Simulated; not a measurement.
YbMn₂Sb₂

Input

```
crystal:
  lattice:
    - [4.4610235983, 0.0, 0.0]
    - [-2.2305117992, 3.863359763, 0.0]
    - [0.0, 0.0, 7.383924355]
  atoms:
    - { symbol: Yb, position: [0.0, 0.0, 0.0] }
    - { symbol: Mn, position: [0.3333333333, 0.6666666667, 0.624004844], spin: 4.33 }
    - { symbol: Mn, position: [0.6666666667, 0.3333333333, 0.375995156], spin: 4.33 }
    - { symbol: Sb, position: [0.3333333333, 0.6666666667, 0.2481917452] }
    - { symbol: Sb, position: [0.6666666667, 0.3333333333, 0.7518082548] }
basis:
  ecutwfc: 420
kpoints:
  mp_grid: { grid: [9, 9, 4] }
hamiltonian:
  xc: pbe
scf:
  occupations: { method: gaussian, width: 0.05 }
output:
  forces: true
  stress: true
  eigenvalues: true
  populations: true
  hubbard: { sites: [{ species: Yb, l: f }] }
  write_density: true
  write_potential: true
  elf: true
  volumetric_format: npy
magnetization:
  spin_polarized: true
relax:
  adjacent_minimum: "off"
  f_tol: 0.005
  max_steps: 80
  cell: { stress_tol: 0.05 }
```

Launched as:

```sh
dft run input.yaml --threads 8 --pin off --max-ram 14336MiB --backend cpu --events-out ev --progress --plain --runs-dir out
```

Below, planes, directions and counts refer to the conventional cell (a = 4.46 Å, b = 4.46 Å, c = 7.38 Å, α = 90.00°, β = 90.00°, γ = 120.00°).

Space group P-3m1; the SCF solution may not be the lowest one; no Hubbard U on the f states and no spin–orbit coupling; the program warned that another magnetic order may lie lower; spin-polarised.

Computed with DFT PBE, scalar-relativistic, plane waves, PAW.

The density is the valence pseudo-density of a PAW calculation; it isn't the true density close to the nuclei.

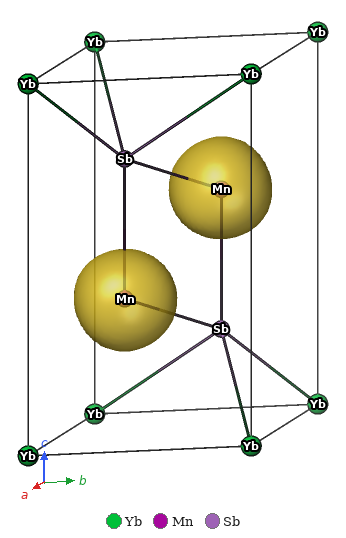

Figure 1. Isosurfaces of the spin density at +0.15 (yellow) and −0.15 e/Å³ (cyan), seen slightly off an axis. Sticks mark near contacts.

Describe the spin distribution.

Answer. The spin density sits on Mn: +4.0 μB (×2) in one cell of 5 atoms, with smaller moments on other sites: Yb (up to +0.05 μB): parallel moments (a ferromagnetic arrangement) in this solution. The cell of the calculation (5 atoms) carries 8.7 μB of net spin moment. Only one sign reaches the isovalue.

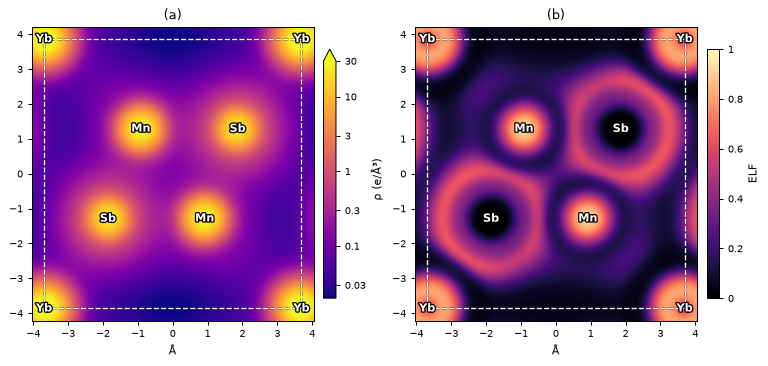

Figure 2. (a) valence pseudo-density; (b) ELF on the (110) plane of the conventional cell.

Interpret the plot.

Answer. Atoms in the plane: Yb, Mn and Sb. Mn–Sb (2.74 Å): the density is about 0.33 e/Å³ at the midpoint; the ELF reaches about 0.55 near the midpoint. Yb–Sb (3.16 Å): ρ is about 0.19 e/Å³ halfway; the ELF peaks at about 0.60 in the valence shell of Sb, 1.3 Å from its nucleus, and drops to about 0.10 between the two atoms. Between the atoms the lowest density in this plane is 0.02 e/Å³. The features right at Yb and Mn lie inside the PAW spheres, where the map follows smoothed inner orbitals and isn't to be read closely.

Cost: the PBE cell relaxation behind this (5 atoms in its input) took 13 s of wall time on 8 threads of Intel Xeon Platinum 8488C (Sapphire Rapids), with a peak memory of 1.1 GiB. The host was shared with other jobs. The program was a development build.
